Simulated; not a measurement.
# Structure of Ba₂CaOsO₆

Ba₂CaOsO₆, cubic, space group Fm3̄m (No. 225); a = 8.305 Å. Cell and atoms were relaxed with PBEsol.

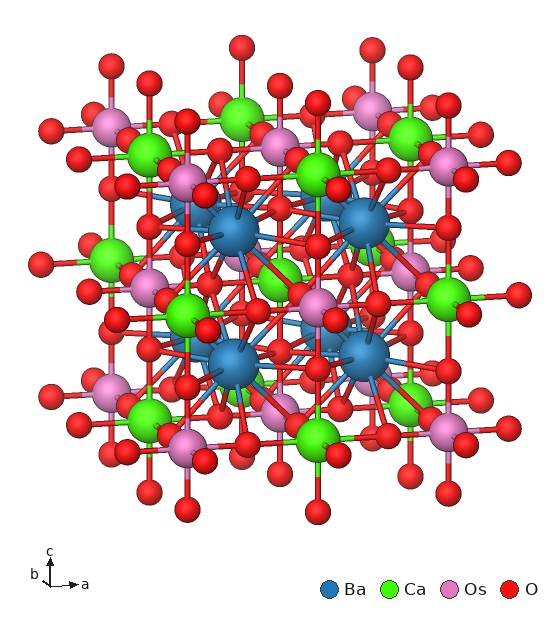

Atoms beyond the cell are drawn where they complete the neighbours of those inside.

## Questions

1. By how many O atoms is Ba surrounded, and in which shape?
2. How many O atoms surround each Ca, and how are they arranged?
3. How many O atoms surround each Os, and how are they arranged?
4. And seen from O: to which atoms is it bound?

## Answers

1. Twelve O, at the corners of a cuboctahedron, 2.94 Å away.
2. Six O, at the corners of a regular octahedron, 2.24 Å away.
3. Six O, at the corners of a regular octahedron, 1.91 Å away.
4. To four Ba, one Ca and one Os.

Cost of the run (cell relaxation, PBEsol, spin-polarised, Ba2CaOsO6, 10 atoms, k-mesh 10×10×10, cutoff 420 eV): 49 s of wall time on 8 threads of Arm Neoverse V2, shared host.
